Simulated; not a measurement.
# Run report: Ir, geometry relaxation (part 1 of 2)

- system: Ir (4 atoms in the cell)
- method: DFT PBE, scalar-relativistic, plane waves, PAW, no spin polarisation

The structure was made by swapping elements on the sites of another compound; it need not be a known phase. It belongs to a series of runs on one base structure; here: Ge -> Ir on all its sites, cell and atoms relaxed. Figures and captions count atoms from 1; the log counts them from 0 in places.

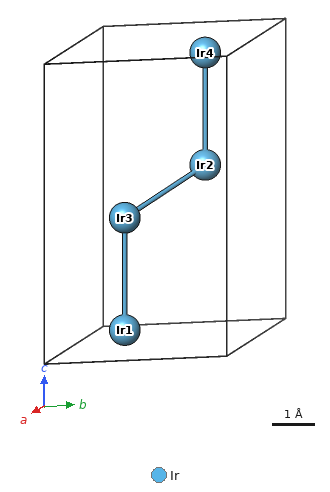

*The starting structure (ball-and-stick view of the cell of the calculation, seen slightly off an axis; atoms are numbered from 1 in the order of the input).*

## Input file
```yaml
crystal:
  lattice:
    - [4.5218992526, 0.0, 0.0]
    - [-2.2609496263, 3.9160796261, 0.0]
    - [0.0, 0.0, 7.4573113924]
  atoms:
    - { symbol: Ir, position: [0.6666666667, 0.3333333333, 0.0627911808] }
    - { symbol: Ir, position: [0.3333333333, 0.6666666667, 0.5627911808] }
    - { symbol: Ir, position: [0.6666666667, 0.3333333333, 0.4372088192] }
    - { symbol: Ir, position: [0.3333333333, 0.6666666667, 0.9372088192] }
basis:
  ecutwfc: 420
kpoints:
  mp_grid: { grid: [6, 6, 4] }
hamiltonian:
  xc: pbe
scf:
  occupations: { method: gaussian, width: 0.1 }
output:
  forces: true
  stress: true
  eigenvalues: true
relax:
  adjacent_minimum: "off"
  f_tol: 0.05
  max_steps: 60
  cell: { stress_tol: 0.5 }
```

Launched with:
```bash
dft run input.yaml --threads 1 --pin off --max-ram 2560MiB --backend cpu --events-out ev --progress --plain --runs-dir out
```

## Output
```
Engine: dft, aarch64-unknown-linux-gnu
Pseudopotentials: kind: paw
Pseudopotential: Ir, paw, valence charge 17, recommended cutoff 420 eV (normal), Ir.paw
Functional definition: PBE
  parameter kappa = 0.804
  parameter beta = 0.06672455060314922
  exchange = pbe_x(kappa = kappa, mu = beta*pi^2/3)
  correlation = pbe_c(beta = beta)
Crystal: 4 atoms, lattice volume = 132.055 Å³
Basis set: ecut = 420 eV, 2575 PW (Γ), exchange–correlation on 64×64×100 points (8 copies of the dense FFT grid, shifted against one another)
Bands: 41, of which v1, the nominal top of the filled ones, is band 34 counted from 1 (33 counted from 0)
Symmetry: 24 space group operations
Space group: P63/mmc (ITA 194), of the structure as read, at distance tolerance 5.1e-5 Å
k-points: 21 of 144
Non-local potential: Ir, projectors of the file, l = 0: 3, l = 1: 2, l = 2: 2, l = 3: 1
PAW form: soft (Blöchl's): semilocal exchange-correlation on the pseudo side does not see the compensation charge
PAW one-centre angular grid: Ir, 590 points (default); XC on 64 Gauss nodes
Initial density: superposition of atomic densities (neutral atoms: chi_scale 0, normalization atom), corrected by the library's trained network
Initial wavefunctions: pseudopotential atomic-orbital guess
Functional: x = pbe(κ = 0.804, μ = 0.2195149727645171), c = pbe(β = 0.06672455060314922)
SCF iter   1: F=—  HF=-47731.351360 eV  |F-HF|=—  |Δ(HF+E_count)|=         —  Δρ=4.27e-3  dr2=2.68e-2  ethr=1.77e-3  ⟨swp⟩=4.8  Hψ=2972  notcnv=0
preconditioner: auto → LDOS  [metal: Δε(μ)=0.013 eV  Ē_g=3.535 eV  σ=0.100 eV  W_gap=0.07  n_scr=34 (ndim 8)  ℏωp=19.4 eV  f_vac=0.136  D(μ)=12.81/eV (n_scr^D=146)  β→1.0]
SCF iter   2: F=—  HF=-47731.355090 eV  |F-HF|=—  |Δ(HF+E_count)|=   3.73e-3  Δρ=1.79e-3  dr2=2.83e-3  ethr=3.95e-5  ⟨swp⟩=2.0  Hψ=1503  notcnv=0  defer=4
SCF iter   3: F=—  HF=-47731.355177 eV  |F-HF|=—  |Δ(HF+E_count)|=   8.66e-5  Δρ=6.23e-4  dr2=7.46e-4  ethr=4.16e-6  ⟨swp⟩=2.0  Hψ=1490  notcnv=0  defer=4
SCF iter   4: F=—  HF=-47731.355114 eV  |F-HF|=—  |Δ(HF+E_count)|=   6.33e-5  Δρ=2.78e-4  dr2=1.09e-4  ethr=1.10e-6  ⟨swp⟩=2.0  Hψ=1219  notcnv=0  defer=4
SCF iter   5: F=—  HF=-47731.355107 eV  |F-HF|=—  |Δ(HF+E_count)|=   6.92e-6  Δρ=6.95e-5  dr2=5.75e-6  ethr=1.60e-7  ⟨swp⟩=2.0  Hψ=1225  notcnv=0  defer=4
SCF iter   6: F=—  HF=-47731.355057 eV  |F-HF|=—  |Δ(HF+E_count)|=   4.97e-5  Δρ=1.31e-5  dr2=1.74e-7  ethr=8.46e-9  ⟨swp⟩=2.0  Hψ=1241  notcnv=0  defer=4
SCF iter   7: F=-47731.355057 eV  HF=-47731.355057 eV  |F-HF|=1.45e-8  |Δ(HF+E_count)|=   2.53e-7  Δρ=4.96e-6  dr2=3.26e-8  ethr=1.47e-10  ⟨swp⟩=6.0  Hψ=3105  notcnv=0
SCF 1 converged in 7 iterations: F = -47731.355057 eV  dr2 = 3.26e-8
  greatest PAW one-centre occupation: 1.000 electrons in one spin orbital (limit 2), on the Ir atom at site 3 (counted from 0), in its partial waves of l = 0
relax step   1: F+E_penalty+E_count = -47731.35505734 eV  Δ(F+E_penalty+E_count) = +0.000e0 eV  max|allowed force component| = 1.130e-1 eV/Å  Δτ_max = 0.0000 Å  P = -25.408 GPa  Ω = 132.055 Å³  (7 SCF iters, dr2 threshold 1.00e-7 eV, accepted)
Crystal: 4 atoms, lattice volume = 114.108 Å³
Basis set: ecut = 420 eV, 2237 PW (Γ), exchange–correlation on 64×64×100 points (8 copies of the dense FFT grid, shifted against one another)
Initial density: handed on by an earlier stage of this run
Initial wavefunctions: those handed on with the density
iter 1 solved again at ethr=1.14e-4 eV; its pass at ethr=3.10e-3 eV (dr2=7.77e-2 eV) is discarded
SCF iter   1: F=—  HF=-47734.223470 eV  |F-HF|=—  |Δ(HF+E_count)|=         —  Δρ=8.99e-3  dr2=7.68e-2  ethr=1.14e-4  ⟨swp⟩=1.0  Hψ=4334  notcnv=0
preconditioner: auto → LDOS  [metal: Δε(μ)=0.011 eV  Ē_g=4.187 eV  σ=0.100 eV  W_gap=0.06  n_scr=34 (ndim 8)  ℏωp=20.9 eV  f_vac=0.081  D(μ)=11.11/eV (n_scr^D=134)  β→1.0]
SCF iter   2: F=—  HF=-47734.208535 eV  |F-HF|=—  |Δ(HF+E_count)|=   1.49e-2  Δρ=4.56e-3  dr2=1.78e-2  ethr=1.13e-4  ⟨swp⟩=2.0  Hψ=1616  notcnv=0
SCF iter   3: F=—  HF=-47734.204966 eV  |F-HF|=—  |Δ(HF+E_count)|=   3.57e-3  Δρ=6.76e-4  dr2=4.95e-4  ethr=2.62e-5  ⟨swp⟩=2.0  Hψ=1481  notcnv=0
SCF iter   4: F=—  HF=-47734.204975 eV  |F-HF|=—  |Δ(HF+E_count)|=   8.59e-6  Δρ=1.97e-4  dr2=3.52e-5  ethr=7.28e-7  ⟨swp⟩=2.0  Hψ=1225  notcnv=0
SCF iter   5: F=—  HF=-47734.204944 eV  |F-HF|=—  |Δ(HF+E_count)|=   3.05e-5  Δρ=6.19e-5  dr2=3.72e-6  ethr=5.18e-8  ⟨swp⟩=2.0  Hψ=1257  notcnv=0
SCF iter   6: F=-47734.204945 eV  HF=-47734.204945 eV  |F-HF|=3.89e-9  |Δ(HF+E_count)|=   1.03e-6  Δρ=9.83e-6  dr2=1.20e-7  ethr=5.88e-10  ⟨swp⟩=5.7  Hψ=3314  notcnv=0
SCF 2 converged in 6 iterations: F = -47734.204945 eV  dr2 = 1.20e-7
relax step   2: F+E_penalty+E_count = -47734.20494532 eV  Δ(F+E_penalty+E_count) = -2.850e0 eV  max|allowed force component| = 3.091e-2 eV/Å  Δτ_max = 0.0048 Å  P = -24.550 GPa  Ω = 114.108 Å³  energy of the carried Pulay correction = +3.223e-3 eV  (6 SCF iters, dr2 threshold 4.00e-7 eV, accepted)
Crystal: 4 atoms, lattice volume = 97.898 Å³
Basis set: ecut = 420 eV, 1919 PW (Γ), exchange–correlation on 64×64×100 points (8 copies of the dense FFT grid, shifted against one another)
iter 1 solved again at ethr=6.35e-5 eV; its pass at ethr=3.10e-3 eV (dr2=4.32e-2 eV) is discarded
SCF iter   1: F=—  HF=-47736.366927 eV  |F-HF|=—  |Δ(HF+E_count)|=         —  Δρ=8.43e-3  dr2=4.26e-2  ethr=6.35e-5  ⟨swp⟩=1.0  Hψ=4337  notcnv=0
preconditioner: auto → LDOS  [metal: Δε(μ)=0.041 eV  Ē_g=5.010 eV  σ=0.100 eV  W_gap=0.23  n_scr=22 (ndim 8)  ℏωp=22.5 eV  f_vac=0.044  D(μ)=9.71/eV (n_scr^D=134)  β→1.0]
SCF iter   2: F=—  HF=-47736.360773 eV  |F-HF|=—  |Δ(HF+E_count)|=   6.15e-3  Δρ=3.57e-3  dr2=9.76e-3  ethr=6.27e-5  ⟨swp⟩=2.0  Hψ=1574  notcnv=0
SCF iter   3: F=—  HF=-47736.358353 eV  |F-HF|=—  |Δ(HF+E_count)|=   2.42e-3  Δρ=5.63e-4  dr2=2.36e-4  ethr=1.44e-5  ⟨swp⟩=2.0  Hψ=1498  notcnv=0
SCF iter   4: F=—  HF=-47736.358358 eV  |F-HF|=—  |Δ(HF+E_count)|=   5.07e-6  Δρ=1.05e-4  dr2=1.04e-5  ethr=3.47e-7  ⟨swp⟩=2.5  Hψ=1615  notcnv=0
SCF iter   5: F=—  HF=-47736.358366 eV  |F-HF|=—  |Δ(HF+E_count)|=   8.16e-6  Δρ=6.34e-5  dr2=4.45e-6  ethr=1.53e-8  ⟨swp⟩=2.3  Hψ=1470  notcnv=0
SCF iter   6: F=-47736.358365 eV  HF=-47736.358365 eV  |F-HF|=3.22e-8  |Δ(HF+E_count)|=   1.08e-6  Δρ=1.01e-5  dr2=8.67e-8  ethr=5.88e-10  ⟨swp⟩=3.2  Hψ=3471  notcnv=0
SCF 3 converged in 6 iterations: F = -47736.358365 eV  dr2 = 8.67e-8
relax step   3: F+E_penalty+E_count = -47736.35836518 eV  Δ(F+E_penalty+E_count) = -2.153e0 eV  max|allowed force component| = 7.537e-3 eV/Å  Δτ_max = 0.0018 Å  P = -15.989 GPa  Ω = 97.898 Å³  energy of the carried Pulay correction = +6.568e-3 eV  (6 SCF iters, dr2 threshold 4.00e-7 eV, accepted)
Crystal: 4 atoms, lattice volume = 84.600 Å³
Basis set: ecut = 420 eV, 1677 PW (Γ), exchange–correlation on 64×64×100 points (8 copies of the dense FFT grid, shifted against one another)
iter 1 solved again at ethr=3.14e-5 eV; its pass at ethr=3.10e-3 eV (dr2=2.13e-2 eV) is discarded
SCF iter   1: F=—  HF=-47736.950201 eV  |F-HF|=—  |Δ(HF+E_count)|=         —  Δρ=7.25e-3  dr2=2.13e-2  ethr=3.14e-5  ⟨swp⟩=1.0  Hψ=4279  notcnv=0
preconditioner: auto → LDOS  [metal: Δε(μ)=0.052 eV  Ē_g=5.906 eV  σ=0.100 eV  W_gap=0.29  n_scr=22 (ndim 8)  ℏωp=24.2 eV  f_vac=0.020  D(μ)=8.50/eV (n_scr^D=110)  β→1.0]
SCF iter   2: F=—  HF=-47736.949801 eV  |F-HF|=—  |Δ(HF+E_count)|=   4.00e-4  Δρ=2.15e-3  dr2=3.78e-3  ethr=3.13e-5  ⟨swp⟩=3.0  Hψ=1617  notcnv=0
SCF iter   3: F=—  HF=-47736.948914 eV  |F-HF|=—  |Δ(HF+E_count)|=   8.87e-4  Δρ=7.41e-4  dr2=4.20e-4  ethr=5.56e-6  ⟨swp⟩=2.0  Hψ=1476  notcnv=0
SCF iter   4: F=—  HF=-47736.948837 eV  |F-HF|=—  |Δ(HF+E_count)|=   7.68e-5  Δρ=1.94e-4  dr2=3.18e-5  ethr=6.17e-7  ⟨swp⟩=2.0  Hψ=1337  notcnv=0
SCF iter   5: F=—  HF=-47736.948842 eV  |F-HF|=—  |Δ(HF+E_count)|=   4.46e-6  Δρ=7.78e-5  dr2=7.79e-6  ethr=4.67e-8  ⟨swp⟩=2.0  Hψ=1432  notcnv=0
SCF iter   6: F=-47736.948841 eV  HF=-47736.948841 eV  |F-HF|=5.02e-8  |Δ(HF+E_count)|=   8.75e-7  Δρ=1.42e-5  dr2=2.23e-7  ethr=5.88e-10  ⟨swp⟩=3.2  Hψ=3569  notcnv=0
SCF 4 converged in 6 iterations: F = -47736.948841 eV  dr2 = 2.23e-7
  greatest PAW one-centre occupation: 1.000 electrons in one spin orbital (limit 2), on the Ir atom at site 2 (counted from 0), in its partial waves of l = 0
relax step   4: F+E_penalty+E_count = -47736.94884062 eV  Δ(F+E_penalty+E_count) = -5.905e-1 eV  max|allowed force component| = 1.172e-1 eV/Å  Δτ_max = 0.0013 Å  P = +5.187 GPa  Ω = 84.600 Å³  energy of the carried Pulay correction = +9.687e-3 eV  (6 SCF iters, dr2 threshold 4.00e-7 eV, accepted)
Crystal: 4 atoms, lattice volume = 85.540 Å³
Basis set: ecut = 420 eV, 1713 PW (Γ), exchange–correlation on 64×64×100 points (8 copies of the dense FFT grid, shifted against one another)
iter 1 solved again at ethr=6.11e-6 eV; its pass at ethr=3.10e-3 eV (dr2=4.16e-3 eV) is discarded
SCF iter   1: F=—  HF=-47736.976462 eV  |F-HF|=—  |Δ(HF+E_count)|=         —  Δρ=3.93e-3  dr2=4.29e-3  ethr=6.11e-6  ⟨swp⟩=2.0  Hψ=4041  notcnv=0
preconditioner: auto → LDOS  [metal: Δε(μ)=0.044 eV  Ē_g=5.802 eV  σ=0.100 eV  W_gap=0.24  n_scr=22 (ndim 8)  ℏωp=24.1 eV  f_vac=0.031  D(μ)=9.03/eV (n_scr^D=122)  β→1.0]
SCF iter   2: F=—  HF=-47736.976551 eV  |F-HF|=—  |Δ(HF+E_count)|=   8.87e-5  Δρ=1.62e-3  dr2=1.34e-3  ethr=6.11e-6  ⟨swp⟩=2.0  Hψ=1556  notcnv=0
SCF iter   3: F=—  HF=-47736.976103 eV  |F-HF|=—  |Δ(HF+E_count)|=   4.48e-4  Δρ=3.79e-4  dr2=8.60e-5  ethr=1.97e-6  ⟨swp⟩=2.7  Hψ=1482  notcnv=0
SCF iter   4: F=—  HF=-47736.976085 eV  |F-HF|=—  |Δ(HF+E_count)|=   1.86e-5  Δρ=8.41e-5  dr2=5.05e-6  ethr=1.27e-7  ⟨swp⟩=2.0  Hψ=1330  notcnv=0
SCF iter   5: F=—  HF=-47736.976085 eV  |F-HF|=—  |Δ(HF+E_count)|=   6.81e-7  Δρ=2.64e-5  dr2=8.23e-7  ethr=7.43e-9  ⟨swp⟩=2.0  Hψ=1353  notcnv=0
SCF iter   6: F=-47736.976086 eV  HF=-47736.976086 eV  |F-HF|=1.08e-8  |Δ(HF+E_count)|=   1.46e-7  Δρ=7.19e-6  dr2=6.38e-8  ethr=5.88e-10  ⟨swp⟩=5.0  Hψ=3044  notcnv=0
SCF 5 converged in 6 iterations: F = -47736.976086 eV  dr2 = 6.38e-8
relax step   5: F+E_penalty+E_count = -47736.97608552 eV  Δ(F+E_penalty+E_count) = -2.724e-2 eV  max|allowed force component| = 1.929e-1 eV/Å  Δτ_max = 0.0342 Å  P = +2.729 GPa  Ω = 85.540 Å³  energy of the carried Pulay correction = +9.454e-3 eV  (6 SCF iters, dr2 threshold 4.00e-7 eV, accepted)
Crystal: 4 atoms, lattice volume = 86.958 Å³
Basis set: ecut = 420 eV, 1725 PW (Γ), exchange–correlation on 64×64×100 points (8 copies of the dense FFT grid, shifted against one another)
iter 1 solved again at ethr=3.13e-6 eV; its pass at ethr=3.10e-3 eV (dr2=2.13e-3 eV) is discarded
SCF iter   1: F=—  HF=-47736.989595 eV  |F-HF|=—  |Δ(HF+E_count)|=         —  Δρ=2.33e-3  dr2=2.11e-3  ethr=3.13e-6  ⟨swp⟩=1.4  Hψ=3600  notcnv=0
preconditioner: auto → LDOS  [metal: Δε(μ)=0.027 eV  Ē_g=5.711 eV  σ=0.100 eV  W_gap=0.15  n_scr=22 (ndim 8)  ℏωp=23.9 eV  f_vac=0.034  D(μ)=8.55/eV (n_scr^D=110)  β→1.0]
SCF iter   2: F=—  HF=-47736.989384 eV  |F-HF|=—  |Δ(HF+E_count)|=   2.11e-4  Δρ=1.21e-3  dr2=7.58e-4  ethr=3.10e-6  ⟨swp⟩=2.6  Hψ=1512  notcnv=0
SCF iter   3: F=—  HF=-47736.989134 eV  |F-HF|=—  |Δ(HF+E_count)|=   2.50e-4  Δρ=1.79e-4  dr2=1.80e-5  ethr=1.11e-6  ⟨swp⟩=2.3  Hψ=1389  notcnv=0
SCF iter   4: F=—  HF=-47736.989137 eV  |F-HF|=—  |Δ(HF+E_count)|=   3.07e-6  Δρ=3.57e-5  dr2=1.17e-6  ethr=2.65e-8  ⟨swp⟩=2.0  Hψ=1338  notcnv=0
SCF iter   5: F=-47736.989137 eV  HF=-47736.989137 eV  |F-HF|=5.39e-8  |Δ(HF+E_count)|=   4.77e-8  Δρ=1.37e-5  dr2=2.11e-7  ethr=5.88e-10  ⟨swp⟩=5.5  Hψ=3322  notcnv=0
SCF 6 converged in 5 iterations: F = -47736.989137 eV  dr2 = 2.11e-7
relax step   6: F+E_penalty+E_count = -47736.98913725 eV  Δ(F+E_penalty+E_count) = -1.305e-2 eV  max|allowed force component| = 6.373e-2 eV/Å  Δτ_max = 0.0145 Å  P = -0.269 GPa  Ω = 86.958 Å³  energy of the carried Pulay correction = +9.106e-3 eV  (5 SCF iters, dr2 threshold 4.00e-7 eV, accepted)
Crystal: 4 atoms, lattice volume = 86.820 Å³
iter 1 solved again at ethr=1.31e-7 eV; its pass at ethr=3.10e-3 eV (dr2=8.94e-5 eV) is discarded
SCF iter   1: F=—  HF=-47736.989668 eV  |F-HF|=—  |Δ(HF+E_count)|=         —  Δρ=5.81e-4  dr2=1.14e-4  ethr=1.31e-7  ⟨swp⟩=2.7  Hψ=3510  notcnv=0
preconditioner: auto → LDOS  [metal: Δε(μ)=0.036 eV  Ē_g=5.721 eV  σ=0.100 eV  W_gap=0.20  n_scr=22 (ndim 8)  ℏωp=23.9 eV  f_vac=0.033  D(μ)=8.78/eV (n_scr^D=110)  β→1.0]
SCF iter   2: F=—  HF=-47736.989654 eV  |F-HF|=—  |Δ(HF+E_count)|=   1.32e-5  Δρ=3.03e-4  dr2=4.44e-5  ethr=1.31e-7  ⟨swp⟩=2.0  Hψ=1577  notcnv=0
SCF iter   3: F=—  HF=-47736.989639 eV  |F-HF|=—  |Δ(HF+E_count)|=   1.55e-5  Δρ=3.81e-5  dr2=5.42e-7  ethr=6.53e-8  ⟨swp⟩=2.4  Hψ=1391  notcnv=0
SCF iter   4: F=-47736.989639 eV  HF=-47736.989639 eV  |F-HF|=1.48e-9  |Δ(HF+E_count)|=   3.76e-8  Δρ=4.96e-6  dr2=1.56e-8  ethr=3.73e-10  ⟨swp⟩=5.0  Hψ=3031  notcnv=0
SCF 7 converged in 4 iterations: F = -47736.989639 eV  dr2 = 1.56e-8
relax step   7: F+E_penalty+E_count = -47736.98963896 eV  Δ(F+E_penalty+E_count) = -5.017e-4 eV  max|allowed force component| = 6.754e-4 eV/Å  Δτ_max = 0.0041 Å  P = -0.017 GPa  Ω = 86.820 Å³  energy of the carried Pulay correction = +9.140e-3 eV  (4 SCF iters, dr2 threshold 2.54e-7 eV, accepted)
Basis set: ecut = 420 eV, 1725 PW (Γ), exchange–correlation on 54×54×90 points (8 copies of the dense FFT grid, shifted against one another)
Initial wavefunctions: pseudopotential atomic-orbital guess (no wavefunctions were taken with the density)
iter 1 solved again at ethr=4.95e-7 eV; its pass at ethr=3.10e-3 eV (dr2=3.36e-4 eV) is discarded
SCF iter   1: F=—  HF=-47736.977117 eV  |F-HF|=—  |Δ(HF+E_count)|=         —  Δρ=9.46e-4  dr2=1.05e-4  ethr=4.95e-7  ⟨swp⟩=3.0  Hψ=4947  notcnv=0
preconditioner: auto → LDOS  [metal: Δε(μ)=0.036 eV  Ē_g=5.721 eV  σ=0.100 eV  W_gap=0.20  n_scr=22 (ndim 8)  ℏωp=23.9 eV  f_vac=0.032  D(μ)=8.77/eV (n_scr^D=110)  β→1.0]
SCF iter   2: F=—  HF=-47736.977179 eV  |F-HF|=—  |Δ(HF+E_count)|=   6.21e-5  Δρ=1.30e-4  dr2=7.31e-6  ethr=1.55e-7  ⟨swp⟩=2.0  Hψ=1573  notcnv=0
SCF iter   3: F=—  HF=-47736.977179 eV  |F-HF|=—  |Δ(HF+E_count)|=   4.45e-7  Δρ=3.87e-5  dr2=1.14e-6  ethr=1.07e-8  ⟨swp⟩=2.0  Hψ=1579  notcnv=0
SCF iter   4: F=—  HF=-47736.977169 eV  |F-HF|=—  |Δ(HF+E_count)|=   9.69e-6  Δρ=4.84e-6  dr2=1.83e-8  ethr=1.67e-9  ⟨swp⟩=2.5  Hψ=1453  notcnv=0
SCF iter   5: F=-47736.977169 eV  HF=-47736.977169 eV  |F-HF|=8.29e-10  |Δ(HF+E_count)|=   2.90e-9  Δρ=9.07e-7  dr2=1.06e-9  ethr=5.88e-12  ⟨swp⟩=4.2  Hψ=2816  notcnv=0
SCF 8 converged in 5 iterations: F = -47736.977169 eV  dr2 = 1.06e-9
relax step   8: F+E_penalty+E_count = -47736.97716927 eV  Δ(F+E_penalty+E_count) = +1.247e-2 eV  max|allowed force component| = 7.399e-4 eV/Å  Δτ_max = 0.0000 Å  P = -0.034 GPa  Ω = 86.820 Å³  stress off target by 5.20e-2 GPa  SCF on the basis re-selected at this cell (its energy is not comparable with the rows above)  (5 SCF iters)
```

The PBE cell relaxation behind this (4 atoms in its input) took 37 s on one thread of Arm Neoverse V2, with a peak memory of 0.36 GiB. The host was shared, so the time is rough. The program was a development build.
